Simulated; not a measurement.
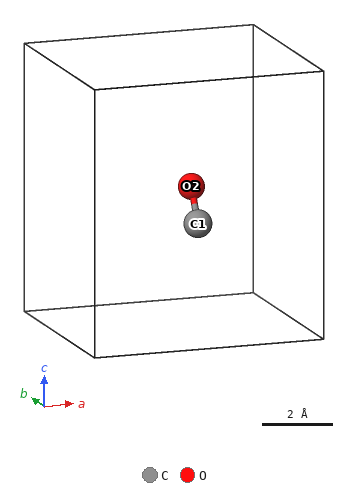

*The structure as given in the input (ball-and-stick view of the cell of the calculation, with the vacuum cut short, seen slightly off an axis; atoms are numbered from 1 in the order of the input). An atom can appear more than once, as a periodic image.*

Near neighbours in the periodic cell (some may lie outside the picture): C has 1 O at 1.14 Å; O has 1 C at 1.14 Å.

## Single-point calculation of CO

System: CO (molecule in a box, 2 atoms in the cell).
Method: DFT PBE+D3(BJ), scalar-relativistic, plane waves, PAW, no spin polarisation.

The structure derives from an entry of the Crystallography Open Database. It belongs to a series of runs on one base structure; here: the molecular layer at its places in the relaxed adsorbed structure. Figures and captions count atoms from 1; the log counts them from 0 in places.

Input file
```yaml
crystal:
  lattice:
    - [8.6680824752, 0.0, 0.0]
    - [0.0, 6.1292598981, 0.0]
    - [0.0, 0.0, 24.5010618564]
  atoms:
    - { symbol: C, position: [0.5021436574, 1.1557057548, 0.649567977] }
    - { symbol: O, position: [0.5038390613, 1.2551626337, 0.6890016376] }
basis:
  ecutwfc: 420
kpoints:
  mp_grid: { grid: [2, 3, 1] }
hamiltonian:
  xc: pbe
  dispersion: d3bj
scf:
  occupations: { method: gaussian, width: 0.1 }
output:
  forces: true
  eigenvalues: true
  write_density: true
  volumetric_format: npy
efield:
  axis: 3
  dipole_correction: true
  ramp_width: 0.04
```

Launched with:
```bash
dft run input.yaml --threads 4 --pin off --max-ram 10240MiB --backend cpu --events-out ev --progress --plain --runs-dir out
```

The program's output
```
Engine: dft, aarch64-unknown-linux-gnu
Pseudopotentials: kind: paw
Pseudopotential: C, paw, valence charge 4, recommended cutoff 420 eV (normal), C.paw
Pseudopotential: O, paw, valence charge 6, recommended cutoff 420 eV (normal), O.paw
Functional definition: PBE
  parameter kappa = 0.804
  parameter beta = 0.06672455060314922
  exchange = pbe_x(kappa = kappa, mu = beta*pi^2/3)
  correlation = pbe_c(beta = beta)
Crystal: 2 atoms, lattice volume = 1301.715 Å³
Basis set: ecut = 420 eV, 25449 PW (Γ), exchange–correlation on 120×90×360 points (8 copies of the dense FFT grid, shifted against one another)
Bands: 9, of which v1, the nominal top of the filled ones, is band 5 counted from 1 (4 counted from 0)
Symmetry: 1 space group operations
Space group: P1 (ITA 1), of the structure as read, at distance tolerance 1.1e-4 Å
k-points: 4 of 6 (time reversal used)
Non-local potential: C, projectors of the file, l = 0: 2, l = 1: 2, l = 2: 1
Non-local potential: O, projectors of the file, l = 0: 2, l = 1: 2, l = 2: 1
PAW form: soft (Blöchl's): semilocal exchange-correlation on the pseudo side does not see the compensation charge
PAW one-centre angular grid: C, 110 points (default); XC on 64 Gauss nodes
PAW one-centre angular grid: O, 110 points (default); XC on 64 Gauss nodes
Initial density: superposition of atomic densities (neutral atoms: chi_scale 0, normalization atom), corrected by the library's trained network
Initial wavefunctions: pseudopotential atomic-orbital guess
Functional: x = pbe(κ = 0.804, μ = 0.2195149727645171), c = pbe(β = 0.06672455060314922)
SCF iter   1: F=—  HF=-816.615771 eV  |F-HF|=—  |Δ(HF+E_count)|=         —  Δρ=1.24e-3  dr2=1.55e-2  ethr=1.77e-3  p=-0.019 e·Å  D=-2.64e-3 V/Å  ΔV_dip=0.06 eV  dr2_dipole=3.47e-4  V_vac-E_F(+/−)=5.62/5.55 eV  ⟨swp⟩=5.5  Hψ=267  notcnv=0
efield: sawtooth ramp at fractional position 0.1493 (placed from the atoms, in the widest stretch of the axis that holds none; the zero of the levels goes with the place), width 0.0400; the density the first Hamiltonian is built on has a dipole p = -0.019 e·Å; the dipole correction subtracts the counter field D = -2.64e-3 V/Å, which shifts the + side's vacuum level by +0.06 eV against the − side's; the planar-averaged density in the ramp window peaks in size at 2.1e-7 e/Å³
preconditioner: auto → Resta (q_TF=auto, 1.212 Å⁻¹)  ε∞=1.1  [insulator: Δε(μ)=6.902 eV  Ē_g=10.559 eV  σ=0.100 eV  W_gap=1.00  n_scr=32 (ndim 8)  ℏωp=2.9 eV  f_vac=0.922  D(μ)=0.00/eV (n_scr^D=0)  ε∞_Penn≈1.1  vacuum switching on, ρ_ref=8.1e-3 e/Å³]
SCF iter   2: F=—  HF=-816.620111 eV  |F-HF|=—  |Δ(HF+E_count)|=   4.34e-3  Δρ=1.07e-3  dr2=1.40e-2  ethr=1.55e-4  p=0.016 e·Å  D=2.22e-3 V/Å  ΔV_dip=-0.05 eV  dr2_dipole=7.06e-6  V_vac-E_F(+/−)=5.60/5.65 eV  ⟨swp⟩=2.0  Hψ=101  notcnv=0
SCF iter   3: F=—  HF=-816.617731 eV  |F-HF|=—  |Δ(HF+E_count)|=   2.38e-3  Δρ=2.85e-4  dr2=6.43e-4  ethr=1.40e-4  p=0.011 e·Å  D=1.50e-3 V/Å  ΔV_dip=-0.04 eV  dr2_dipole=3.45e-5  V_vac-E_F(+/−)=5.62/5.66 eV  ⟨swp⟩=2.0  Hψ=56  notcnv=0
SCF iter   4: F=—  HF=-816.618895 eV  |F-HF|=—  |Δ(HF+E_count)|=   1.16e-3  Δρ=6.09e-5  dr2=2.06e-5  ethr=6.43e-6  p=0.025 e·Å  D=3.49e-3 V/Å  ΔV_dip=-0.09 eV  dr2_dipole=1.39e-6  V_vac-E_F(+/−)=5.60/5.69 eV  ⟨swp⟩=3.0  Hψ=70  notcnv=0
SCF iter   5: F=—  HF=-816.619154 eV  |F-HF|=—  |Δ(HF+E_count)|=   2.59e-4  Δρ=1.19e-5  dr2=7.34e-7  ethr=2.06e-7  p=0.029 e·Å  D=4.00e-3 V/Å  ΔV_dip=-0.10 eV  dr2_dipole=2.11e-8  V_vac-E_F(+/−)=5.60/5.70 eV  ⟨swp⟩=2.0  Hψ=66  notcnv=0
SCF iter   6: F=-816.619180 eV  HF=-816.619179 eV  |F-HF|=2.96e-7  |Δ(HF+E_count)|=   2.52e-5  Δρ=2.08e-6  dr2=2.13e-8  ethr=1.00e-9  p=0.029 e·Å  D=4.08e-3 V/Å  ΔV_dip=-0.10 eV  dr2_dipole=1.50e-13  V_vac-E_F(+/−)=5.60/5.70 eV  ⟨swp⟩=16.0  Hψ=294  notcnv=0
SCF 1 converged in 6 iterations: F = -816.619180 eV  dr2 = 2.13e-8
  greatest PAW one-centre occupation: 0.895 electrons in one spin orbital (limit 2), on the O atom at site 1 (counted from 0), in its partial waves of l = 0
```

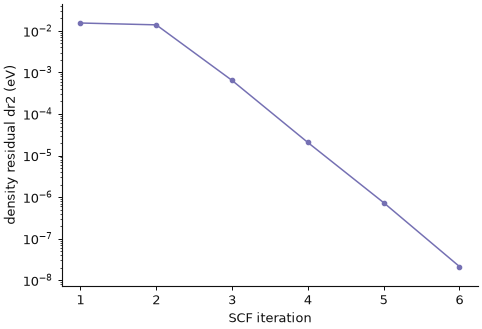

*Convergence of the self-consistent field: density residual dr2 against the SCF iteration.*

The residual falls at every step.

```
SCF converged after 6 iterations
Free energy (F): -816.619180 eV
Harris-Foulkes:  -816.619179 eV  (|F-HF|=2.96e-7)
Internal energy: -816.619180 eV  (E = F + TS)
E sigma→0 (E₀):  -816.619180 eV
Fermi energy:    -5.478976 eV
Dipole field:    D = 0.004076 V/Å  (p = 0.029325 e·Å, saw-weighted, corrected)
Work function:   Φ+ = 5.5972 eV   Φ− = 5.6971 eV
Levels:          The Fermi level and band energies are counted from a zero that moves with the ramp; work functions are not
--- Per-component energies (eV) ---
  E_band       = -150.320331
  E_kinetic    = 252.579032
  E_local      = -1797.403329  (includes V_loc(G=0)·N_el)
  E_nonlocal   = 77.686691
  E_hartree    = 752.618658
  E_xc         = -117.077224
  E_vxc        = -146.989655  (∫ρ·V_xc dr)
  E_paw        = -256.527945  (= ΣΔE_a)
  E_vpaw       = -41.428512  (= ΣTr[D̂ρ^β])
  E_aug_tail   = 0.002436  (compensation charges beyond the density's cutoff)
  E_efield     = 0.000060  (sawtooth field / dipole correction)
  E_vefield    = -0.003819  (∫n·V_field dr)
  E_ewald      = 271.515242
  E_disp       = -0.012801  (pairwise vdW)
  E_smearing   = -0.000000  (= −TS)
  E_closure    = -0.000000  (closes the sum)
  Σ components = -816.619180   (vs F -816.619180, Δ=0.00e0)
--- Forces (eV/Å), atoms counted from 1 ---
  atom   1  C      0.01029520     0.42677470     0.68199176
  atom   2  O     -0.01029429    -0.42664168    -0.68186847
  max |Σ_I F_I| component: 1.33e-4 eV/Å
--- Band table (eV) ---
  k-point 0: bands = ["-29.0052", "-14.0148", "-11.6026", "-11.5991", "-8.9406", "-2.0227", "-2.0142", "-0.3313", "0.1979"]
  k-point 1: bands = ["-29.0052", "-14.0155", "-11.6024", "-11.6022", "-8.9340", "-2.0188", "-2.0121", "0.0855", "0.6299"]
  k-point 2: bands = ["-29.0052", "-14.0148", "-11.6024", "-11.5991", "-8.9404", "-2.0256", "-2.0217", "0.0821", "0.2595"]
  k-point 3: bands = ["-29.0052", "-14.0155", "-11.6024", "-11.6020", "-8.9339", "-2.0208", "-2.0172", "0.4700", "0.6792"]
```

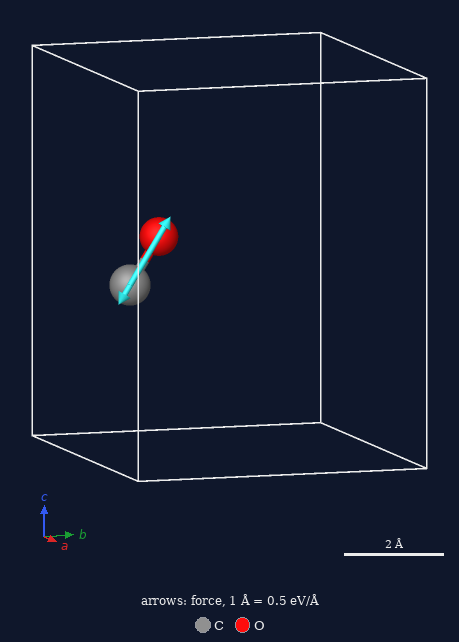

*Forces on the atoms as teal arrows (ball-and-stick view of the cell of the calculation, with the vacuum cut short, seen slightly off an axis; atoms are numbered from 1 in the order of the input).*

The largest act on C1 (0.80 eV/Å); O2 (0.80 eV/Å). The geometry is not a stationary point of this energy.

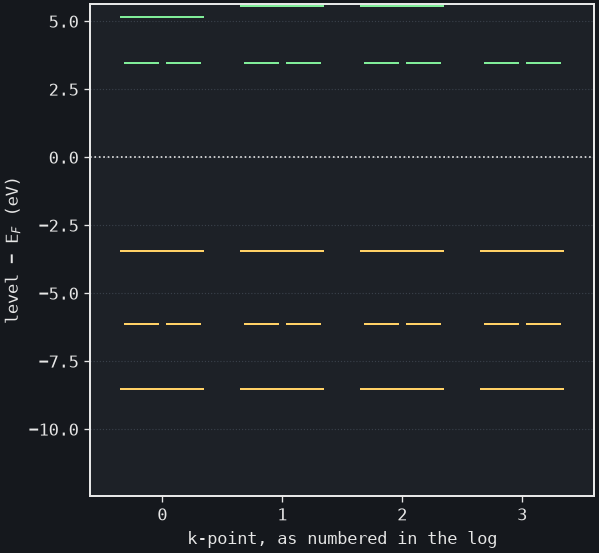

*Kohn–Sham levels near the Fermi level (dotted) at the few k-points that the log prints; levels within 0.02 eV of each other stand side by side.*

Among these points the highest filled and lowest empty levels are 6.91 eV apart, which is the gap on the mesh.

Summary

- outcome: converged
- electrons treated: 10
- free energy: −816.6192 eV
- Fermi energy: −5.479 eV
- gap on the k-point mesh: 6.91 eV
- largest force (length of the vector): 0.805 eV/Å
- hardware: 4 threads of Arm Neoverse V1, 24 GiB of memory available, shared host
- wall time: 2.4 s (CPU time 8 s)
- peak memory: 0.99 GiB
